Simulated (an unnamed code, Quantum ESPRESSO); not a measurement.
Consider MgO (Periclase), space group Fm-3m.

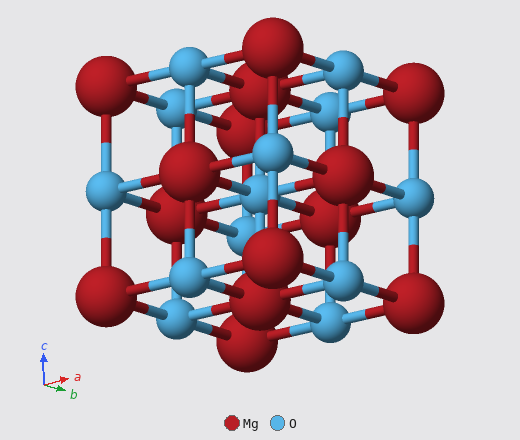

The structure (magnesium red, oxygen blue). Some periodic images of atoms are drawn too.

The structure is cubic, space group Fm-3m (No. 225). The conventional cell has a = 4.160 Å, b = 4.160 Å, c = 4.160 Å, α = 90.00°, β = 90.00°, γ = 90.00°. Mg has 6 O at 2.08 Å nearest. Nearest to O lie 6 Mg at 2.08 Å. Farther neighbours and most contacts between anions are not listed.

```xyz
2
Lattice="-2.0802 0.0000 2.0802 0.0000 2.0802 2.0802 -2.0802 2.0802 0.0000" Properties=species:S:1:pos:R:3 pbc="T T T"
Mg    0.0000    0.0000    0.0000
O    -2.0802    2.0802    2.0802
```

Method: DFT LDA, scalar-relativistic, plane waves, PseudoDojo norm-conserving pseudopotentials (Quantum ESPRESSO 8.0 development, patched). Settings: cutoff 84 Ry, 8×8×8 k-mesh, fixed occupations, acoustic sum rule “simple”.

Degenerate modes summed, no LO-TO term.

The database entry behind the starting cell differs from later determinations by our own check (about 0.1 % long), so it need not match the best structure at ambient conditions.

Q: Give the infrared spectrum at this level of theory.

2 atoms give 3 optical modes at Γ; symmetry groups them and decides which can show, and 1 distinct line is stronger than 1 % of the strongest. The crystal has an inversion centre, so only odd (u) modes absorb infrared light. The strongest infrared line lies at 409 cm⁻¹ (T1u).

Infrared lines, with heights relative to the strongest:

| position (cm⁻¹) | lines merged | label | IR intensity, relative |
| --- | --- | --- | --- |
| 409 | 3 | T1u | 100 |

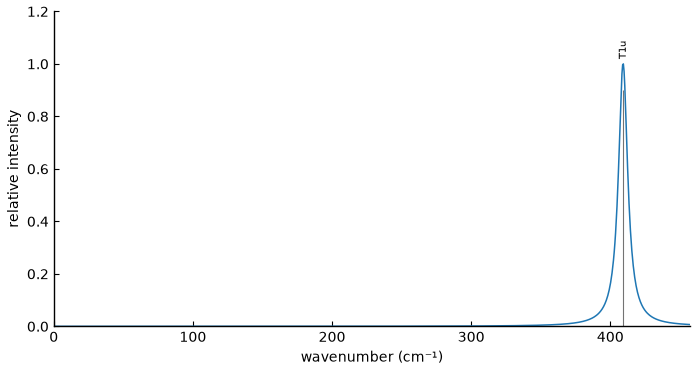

The infrared spectrum, broadened with Lorentzians of width 8 cm⁻¹; bars mark the lines.

Wall times in the study that this comes from, which may hold more runs than are used here (LDA, MgO, 2 atoms, k-mesh 8×8×8, cutoff 84 Ry), on shared hosts:

| program | run | hardware | wall time |
| --- | --- | --- | --- |
| Quantum ESPRESSO's pw.x | SCF | 2 MPI ranks of Intel Xeon Platinum 8488C (Sapphire Rapids) | 4.6 s |
| Quantum ESPRESSO's ph.x | phonons by linear response | 2 MPI ranks of Intel Xeon Platinum 8488C (Sapphire Rapids) | 2.9 min |
| Quantum ESPRESSO's dynmat.x | zone-centre modes, IR and Raman | 1 thread of Intel Xeon Platinum 8488C (Sapphire Rapids) | 0.65 s |

Each time is that of one step. Some steps read the files of earlier runs, which need not all be listed here.

[Host names and launcher messages were left out of these logs when they were recorded.]

[Logs are printed without paths, hosts, clocks, repeated set-up lines and the standing remarks that a program may print on its own settings, such as how far it seeks lower states.]

[Hosts, paths, dates, database ids (printed as entryN), source tags and the programs' standing remarks are cut or masked in the printed files.]
